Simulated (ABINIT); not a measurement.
Cu: single-point calculation

System: Cu (2 atoms in the cell).
Method: Kohn-Sham DFT of a periodic cell, PBE, JTH PAW PBE v2.0, no spin polarisation (ABINIT 10.8.3).

The structure derives from a Materials Project entry.

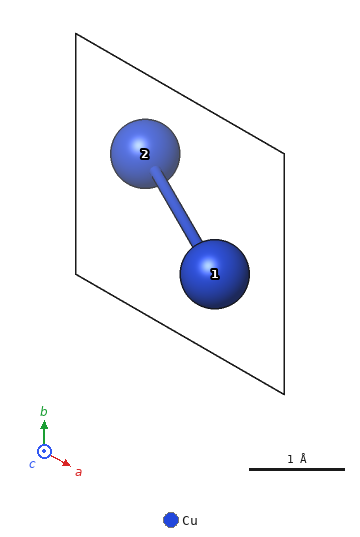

**Figure 1.** The input geometry (ball-and-stick view of the cell of the calculation, along the c axis; atoms are numbered from 1 in the order of the input). An atom can appear more than once, as a periodic image.

### Input
```
# Pseudopotentials
pp_dirpath "./"
pseudos "Cu.GGA_PBE-JTH.xml"

# Structure
acell 3*1.0 Angstrom
rprim
     2.5340966698     0.0000000000     0.0000000000
    -1.2670483349     2.1945920917     0.0000000000
     0.0000000000     0.0000000000     4.1125710000
ntypat 1
znucl 29
natom 2
typat 1 1
xcart
     1.2670483350     0.7315306972     3.0844282500
    -0.0000000001     1.4630613945     1.0281427500 Angstrom

# Plane-wave basis
ecut 26.0
pawecutdg 48.0
pawxcdev 0

# k points
kptopt 1
ngkpt 12 12 7
nshiftk 1
shiftk 0.0 0.0 0.0

# Exchange and correlation
ixc 11

# Bands and occupations
nband 23
occopt 7
tsmear 0.2 eV

# SCF cycle
nstep 100
tolvrs 1.0e-9

# Output
iomode 3
prtwf 0
prtden 0
prteig 0
prtebands 0
enunit 2
```

Command:
```bash
abinit run.abi > log 2>&1
```

### Output
```
.Version 10.8.3 of ABINIT
 Symmetries : space group P6_3/m m c (#194); Bravais hP (primitive hexag.)
================================================================================
 Values of the parameters that define the memory need of the present run
     intxc =       0    ionmov =       0      iscf =      17    lmnmax =      18
     lnmax =       6     mgfft =      36  mpssoang =       3    mqgrid =    3001
     natom =       2  nloc_mem =       2    nspden =       1   nspinor =       1
    nsppol =       1      nsym =      24    n1xccc =       1    ntypat =       1
    occopt =       7   xclevel =       2
       mpw =        1008          nfft =       20736          nkpt =          76
 PAW method is used; the additional fine FFT grid is defined by:
   mgfftf=        50    nfftf =     45000
================================================================================
================================================================================

--------------------------------------------------------------------------------
------------- Echo of variables that govern the present computation ------------
--------------------------------------------------------------------------------
 -outvars: echo values of preprocessed input variables --------
            acell      1.8897261259E+00  1.8897261259E+00  1.8897261259E+00 Bohr
              amu      6.35460000E+01
             ecut      2.60000000E+01 Hartree
           enunit           2
                       outvar_i_n : Printing only first  50 k-points.
              ixc          11
                       outvar_i_n : Printing only first  50 k-points.
         kptrlatt       12    0    0      0   12    0      0    0    7
          kptrlen      5.44014300E+01
            natom           2
            nband          23
            ngfft          24      24      36
          ngfftdg          30      30      50
             nkpt          76
            nstep         100
             nsym          24
           ntypat           1
                       prtocc : prtvol=0, do not print more k-points.
           occopt           7
        pawecutdg      4.80000000E+01 Hartree
         pawxcdev           0
           prtden           0
        prtebands           0
           prteig           0
            prtwf           0
            rprim      2.5340966698E+00  0.0000000000E+00  0.0000000000E+00
                      -1.2670483349E+00  2.1945920917E+00  0.0000000000E+00
                       0.0000000000E+00  0.0000000000E+00  4.1125710000E+00
          spgroup         194
           tolvrs      1.00000000E-09
           tsmear      7.34986444E-03 Hartree
            typat      1  1
           useylm           1
                       outvars : Printing only first  50 k-points.
           xangst      1.2670483349E+00  7.3153069723E-01  3.0844282500E+00
                      -4.6890207824E-17  1.4630613945E+00  1.0281427500E+00
            xcart      2.3943743412E+00  1.3823926705E+00  5.8287246475E+00
                      -8.8609650774E-17  2.7647853409E+00  1.9429082158E+00
             xred      6.6666666667E-01  3.3333333333E-01  7.5000000000E-01
                       3.3333333333E-01  6.6666666667E-01  2.5000000000E-01
            znucl       29.00000

================================================================================

 chkinp: Checking input parameters for consistency.

================================================================================
== DATASET  1 ==================================================================

--- !DatasetInfo
iteration_state: {dtset: 1, }
dimensions: {natom: 2, nkpt: 76, mband: 23, nsppol: 1, nspinor: 1, nspden: 1, mpw: 1008, }
cutoff_energies: {ecut:  26.0, pawecutdg:  48.0, }
electrons: {nelect:   3.80000000E+01, charge:   0.00000000E+00, occopt:   7.00000000E+00, tsmear:   7.34986444E-03, }
meta: {optdriver: 0, ionmov: 0, optcell: 0, iscf: 17, paral_kgb: 0, }
...

 Exchange-correlation functional for the present dataset will be:
  GGA: Perdew-Burke-Ernzerhof functional - ixc=11
  J.P.Perdew, K.Burke, M.Ernzerhof, PRL 77, 3865 (1996)

 Real(R)+Recip(G) space primitive vectors, cartesian coordinates (Bohr,Bohr^-1):
 R(1)=  4.7887487  0.0000000  0.0000000  G(1)=  0.2088228  0.1205639  0.0000000
 R(2)= -2.3943743  4.1471780  0.0000000  G(2)=  0.0000000  0.2411278  0.0000000
 R(3)=  0.0000000  0.0000000  7.7716329  G(3)=  0.0000000  0.0000000  0.1286731
 Unit cell volume ucvol=  1.5434302E+02 bohr^3
 Angles (23,13,12)=  9.00000000E+01  9.00000000E+01  1.20000000E+02 degrees

 Coarse grid specifications (used for wave-functions):

 getcut: wavevector=  0.0000  0.0000  0.0000  ngfft=  24  24  36
         ecut(hartree)=     26.000   => boxcut(ratio)=   2.01808

 Fine grid specifications (used for densities):

 getcut: wavevector=  0.0000  0.0000  0.0000  ngfft=  30  30  50
         ecut(hartree)=     48.000   => boxcut(ratio)=   2.01018

--- Pseudopotential description ------------------------------------------------
- pspini: atom type   1  psp file is ./Cu.GGA_PBE-JTH.xml
 Pseudopotential format is: paw10
 basis_size (lnmax)=  6 (lmn_size= 18), orbitals=   0   0   1   1   2   2
 Spheres core radius: rc_sph= 2.00090475
 Shapefunction is SIN type: shapef(r)=[sin(pi*r/rshp)/(pi*r/rshp)]**2
 Radius for shape functions =  1.80603571
 Compensation charge density is not taken into account in XC energy/potential

   2.82807967E+03                                ecore*ucvol(ha*bohr**3)
--------------------------------------------------------------------------------

================================================================================

--- !BeginCycle
iteration_state: {dtset: 1, }
solver: {iscf: 17, nstep: 100, nline: 4, wfoptalg: 10, }
tolerances: {tolvrs: 1.00E-09, }
...

     iter   Etot(hartree)      deltaE(h)  residm     nres2
 ETOT  1  -389.67531960134    -3.897E+02 5.943E+01 1.295E+01
 ETOT  2  -396.47819173276    -6.803E+00 2.051E-01 2.056E+02
 ETOT  3  -396.14083485206     3.374E-01 1.561E-01 7.248E+01
 ETOT  4  -395.92741922550     2.134E-01 1.020E-01 1.032E+00
 ETOT  5  -395.92716964259     2.496E-04 2.384E-02 2.950E-01
 ETOT  6  -395.92749677437    -3.271E-04 7.397E-03 4.336E-01
 ETOT  7  -395.92582602950     1.671E-03 5.434E-03 2.022E-03
 ETOT  8  -395.92583805547    -1.203E-05 1.000E-03 1.619E-03
 ETOT  9  -395.92583777570     2.798E-07 2.201E-03 4.506E-04
 ETOT 10  -395.92583816264    -3.869E-07 1.620E-03 8.626E-05
 ETOT 11  -395.92583817652    -1.388E-08 2.704E-03 4.412E-05
 ETOT 12  -395.92583815823     1.829E-08 1.510E-03 6.089E-05
 ETOT 13  -395.92583821235    -5.412E-08 1.593E-03 5.921E-06
 ETOT 14  -395.92583821443    -2.079E-09 7.335E-04 2.174E-07
 ETOT 15  -395.92583821418     2.527E-10 6.269E-04 3.784E-08
 ETOT 16  -395.92583821410     7.452E-11 2.683E-04 6.400E-09
 ETOT 17  -395.92583821409     1.495E-11 2.110E-04 7.759E-10

 At SCF step   17       nres2   =  7.76E-10 < tolvrs=  1.00E-09 =>converged.

 Cartesian components of stress tensor (hartree/bohr^3)
  sigma(1 1)= -2.35405294E-04  sigma(3 2)=  0.00000000E+00
  sigma(2 2)= -2.35405295E-04  sigma(3 1)=  0.00000000E+00
  sigma(3 3)= -2.61154728E-04  sigma(2 1)=  0.00000000E+00

--- !ResultsGS
iteration_state: {dtset: 1, }
comment   : Summary of ground state results
lattice_vectors:
- [  4.7887487,   0.0000000,   0.0000000, ]
- [ -2.3943743,   4.1471780,   0.0000000, ]
- [  0.0000000,   0.0000000,   7.7716329, ]
lattice_lengths: [   4.78875,    4.78875,    7.77163, ]
lattice_angles: [ 90.000,  90.000, 120.000, ] # degrees, (23, 13, 12)
lattice_volume:   1.5434302E+02
convergence: {deltae:  1.495E-11, res2:  7.759E-10, residm:  2.110E-04, diffor: null, }
etotal    :  -3.95925838E+02
entropy   :   0.00000000E+00
fermie    :   2.73834184E-01
cartesian_stress_tensor: # hartree/bohr^3
- [ -2.35405294E-04,   0.00000000E+00,   0.00000000E+00, ]
- [  0.00000000E+00,  -2.35405295E-04,   0.00000000E+00, ]
- [  0.00000000E+00,   0.00000000E+00,  -2.61154728E-04, ]
pressure_GPa:   7.1784E+00
xred      :
- [  6.6667E-01,   3.3333E-01,   7.5000E-01, Cu]
- [  3.3333E-01,   6.6667E-01,   2.5000E-01, Cu]
cartesian_forces: # hartree/bohr
- [ -0.00000000E+00,  -0.00000000E+00,  -0.00000000E+00, ]
- [ -0.00000000E+00,  -0.00000000E+00,  -0.00000000E+00, ]
force_length_stats: {min:   0.00000000E+00, max:   0.00000000E+00, mean:   0.00000000E+00, }
...

 Integrated electronic density in atomic spheres:
 ------------------------------------------------
 Atom  Sphere_radius  Integrated_density
    1        2.00090         17.38702894
    2        2.00090         17.38702894

================================================================================

 ----iterations are completed or convergence reached----

 Mean square residual over all n,k,spin=   16.667E-08; max=  21.101E-05
 reduced coordinates (array xred) for    2 atoms
       0.666666666667      0.333333333333      0.750000000000
       0.333333333333      0.666666666667      0.250000000000
 rms dE/dt=  0.0000E+00; max dE/dt=  0.0000E+00; dE/dt below (all hartree)
    1       0.000000000000      0.000000000000      0.000000000000
    2       0.000000000000      0.000000000000      0.000000000000

 cartesian coordinates (angstrom) at end:
    1      1.26704833490000     0.73153069723333     3.08442825000000
    2     -0.00000000000000     1.46306139446667     1.02814275000000

 cartesian forces (hartree/bohr) at end:
    1     -0.00000000000000    -0.00000000000000    -0.00000000000000
    2     -0.00000000000000    -0.00000000000000    -0.00000000000000
 frms,max,avg= 0.0000000E+00 0.0000000E+00   0.000E+00  0.000E+00  0.000E+00 h/b

 cartesian forces (eV/Angstrom) at end:
    1     -0.00000000000000    -0.00000000000000    -0.00000000000000
    2     -0.00000000000000    -0.00000000000000    -0.00000000000000
 frms,max,avg= 0.0000000E+00 0.0000000E+00   0.000E+00  0.000E+00  0.000E+00 e/A
 length scales=  1.889726125908  1.889726125908  1.889726125908 bohr
              =  1.000000000000  1.000000000000  1.000000000000 angstroms
 Fermi (or HOMO) energy (hartree) =   0.27383   Average Vxc (hartree)=  -0.44732
 Eigenvalues (hartree) for nkpt=  76  k points:
 kpt#   1, nband= 23, wtk=  0.00099, kpt=  0.0000  0.0000  0.0000 (reduced coord)
  -3.86583   -3.86521   -2.30129   -2.29734   -2.29734   -2.29675   -2.29664   -2.29664
  -0.07923    0.08229    0.16200    0.16358    0.16358    0.17188    0.17188    0.18201
   0.18201    0.21169    0.21169    0.23452    0.42279    1.07227    1.08717
      occupation numbers for kpt#   1
   2.00000    2.00000    2.00000    2.00000    2.00000    2.00000    2.00000    2.00000
   2.00000    2.00000    2.00000    2.00000    2.00000    2.00000    2.00000    2.00000
   2.00000    2.00000    2.00000    2.00000    0.00000    0.00000    0.00000
 prteigrs : prtvol=0 or 1, do not print more k-points.

 Fermi (or HOMO) energy (eV) =   7.45141   Average Vxc (eV)= -12.17219
 Eigenvalues (   eV  ) for nkpt=  76  k points:
 kpt#   1, nband= 23, wtk=  0.00099, kpt=  0.0000  0.0000  0.0000 (reduced coord)
-105.19459 -105.17781  -62.62142  -62.51382  -62.51382  -62.49767  -62.49489  -62.49489
  -2.15587    2.23912    4.40830    4.45135    4.45135    4.67697    4.67697    4.95269
   4.95269    5.76025    5.76025    6.38154   11.50460   29.17801   29.58330
 prteigrs : prtvol=0 or 1, do not print more k-points.

--- !EnergyTerms
iteration_state     : {dtset: 1, }
comment             : Components of total free energy in Hartree
kinetic             :  2.19587679551592E+01
hartree             :  8.09278374562655E+01
xc                  : -5.50602263471498E+00
Ewald energy        : -2.44891503343070E+02
psp_core            :  1.83233400512780E+01
local_psp           : -2.02237608168723E+02
PAW spherical_terms : -6.44999475526996E+01
internal            : -3.95925136236505E+02
'-kT*entropy'       : -6.85242438291458E-04
total_energy        : -3.95925821478943E+02
total_energy_eV     : -1.07736904530208E+04
...

--- !EnergyTermsDC
iteration_state     : {dtset: 1, }
comment             : '"Double-counting" decomposition of free energy'
band_energy         : -3.95023650422121E+01
Ewald energy        : -2.44891503343070E+02
psp_core            :  1.83233400512780E+01
xc_dc               : -7.93254174046770E+01
PAW spherical_terms : -5.05292072329675E+01
internal            : -3.95925152971648E+02
'-kT*entropy'       : -6.85242438291458E-04
total_energy_dc     : -3.95925838214086E+02
total_energy_dc_eV  : -1.07736909084073E+04
...

--- !EnergyTermsWithPAWCore
iteration_state     : {dtset: 1, }
comment             : 'Components of total free energy, including PAW core contributions'
Total energy        : -3.30997220575814E+03
Total energy DC     : -3.30997222249329E+03
Total energy (eV)   : -9.00689321543465E+04
Total energy DC (eV): -9.00689326097330E+04
...

 Cartesian components of stress tensor (hartree/bohr^3)
  sigma(1 1)= -2.35405294E-04  sigma(3 2)=  0.00000000E+00
  sigma(2 2)= -2.35405295E-04  sigma(3 1)=  0.00000000E+00
  sigma(3 3)= -2.61154728E-04  sigma(2 1)=  0.00000000E+00

-Cartesian components of stress tensor (GPa)         [Pressure=  7.1784E+00 GPa]
- sigma(1 1)= -6.92586288E+00  sigma(3 2)=  0.00000000E+00
- sigma(2 2)= -6.92586290E+00  sigma(3 1)=  0.00000000E+00
- sigma(3 3)= -7.68343736E+00  sigma(2 1)=  0.00000000E+00

== END DATASET(S) ==============================================================
================================================================================

 -outvars: echo values of variables after computation  --------
            acell      1.8897261259E+00  1.8897261259E+00  1.8897261259E+00 Bohr
           etotal     -3.9592583821E+02
            fcart     -0.0000000000E+00 -0.0000000000E+00 -0.0000000000E+00
                      -0.0000000000E+00 -0.0000000000E+00 -0.0000000000E+00
            rprim      2.5340966698E+00  0.0000000000E+00  0.0000000000E+00
                      -1.2670483349E+00  2.1945920917E+00  0.0000000000E+00
                       0.0000000000E+00  0.0000000000E+00  4.1125710000E+00
           strten     -2.3540529446E-04 -2.3540529528E-04 -2.6115472762E-04
                       0.0000000000E+00  0.0000000000E+00  0.0000000000E+00
           xangst      1.2670483349E+00  7.3153069723E-01  3.0844282500E+00
                      -4.6890207824E-17  1.4630613945E+00  1.0281427500E+00
             xred      6.6666666667E-01  3.3333333333E-01  7.5000000000E-01
                       3.3333333333E-01  6.6666666667E-01  2.5000000000E-01
 Calculation completed.
```

### Key numbers

| quantity | value |
| --- | --- |
| outcome | converged |
| space group (tolerance 0.01 Å) | P6₃/mmc (194) |
| electrons treated | 38 |
| free energy | −10773.6909 eV |
| Fermi energy | 7.451 eV |
| gap on the k-point mesh | none (metallic) |
| pressure | 7.18 GPa |
| largest force (length of the vector) | under 0.001 eV/Å |
| hardware | 1 thread of Arm Neoverse V1, 24 GiB of memory available, shared host |
| wall time | 75 s |
| peak memory | 0.14 GiB |

The cell is under a pressure of 7.2 GPa at this level, so it is not at its equilibrium volume.
